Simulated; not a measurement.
# S on the P site in GaP: how the atoms around it move

S on the P site in GaP, a crystal with space group F4̄3m: charge state −1, in a supercell of 54 atoms. The atoms were relaxed with r²SCAN.

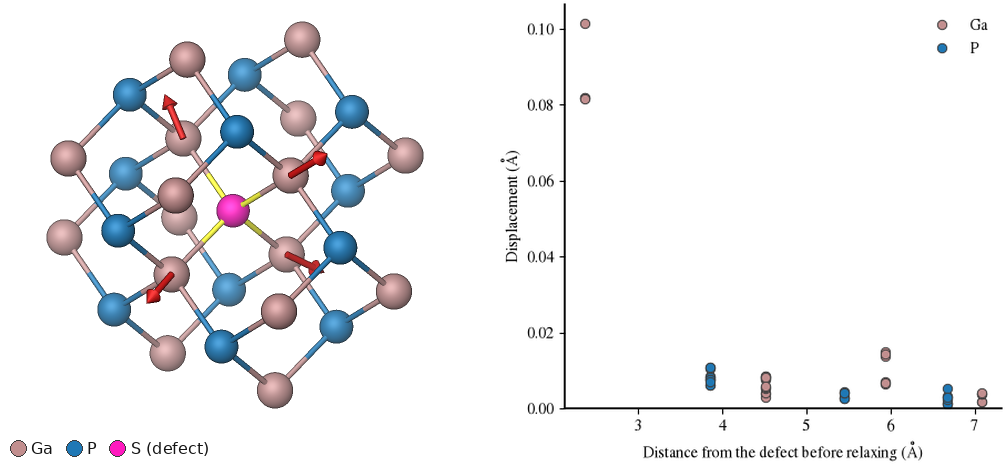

Left: the surroundings of the defect before relaxing, with arrows 15 times as long as the displacements. Right: how far each other atom moves.

The nearest neighbours of the S atom are four Ga. Their distance from it grows from 2.36 to 2.45 Å on average. The largest displacement of another atom is 0.10 Å; beyond 5.8 Å, half the shortest distance between a defect and its periodic image, no atom moves by more than 0.02 Å.

Cost of the run (relaxation of atoms, r2SCAN, Ga27P26S, 54 atoms, charge -1, k-mesh 2×2×2, cutoff 500 eV): 5.3 min of wall time on 8 threads of Intel Xeon Platinum 8175M at 2.50GHz (Skylake/Cascade Lake), shared host.
